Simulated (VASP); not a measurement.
# Band structure of Sr₂TaGaO₆

Sr₂TaGaO₆, tetragonal, space group I4/m (No. 87), a = 5.575 Å and c = 7.895 Å. The bands below were computed with LDA in VASP (4 × 4 × 4 k-points). Dots are the computed points. Zero is the top of the valence band.

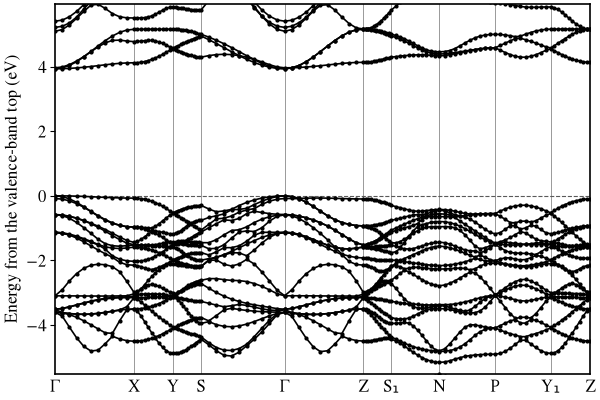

Both band edges lie at Γ on this path. The gap is 3.93 eV and direct on this path, to within 0.01 eV. The top valence bands (17 of them) reach down to −5.2 eV. LDA as a rule gives too small a gap, so the measured one is probably larger. Spin–orbit coupling is left out; with Ta in the crystal it would split and shift some of these bands, gaps included.

```
point  highest filled (eV)  lowest empty (eV)  difference (eV)
    Γ                 0.00               3.93             3.93
    X                −0.07               4.12             4.19
    Y                −0.53               4.55             5.08
    S                −0.30               4.29             4.59
    Z                −0.10               4.13             4.23
   S₁                −0.30               4.29             4.59
    N                −0.42               4.33             4.75
    P                −0.55               4.58             5.13
   Y₁                −0.53               4.55             5.08
```

Measured cost: 89 s on 8 MPI ranks of Intel Xeon 6975P-C (Granite Rapids), shared host (VASP, SCF and bands, LDA, Sr2TaGaO6, 10 atoms, k-mesh 4×4×4, cutoff 520 eV).
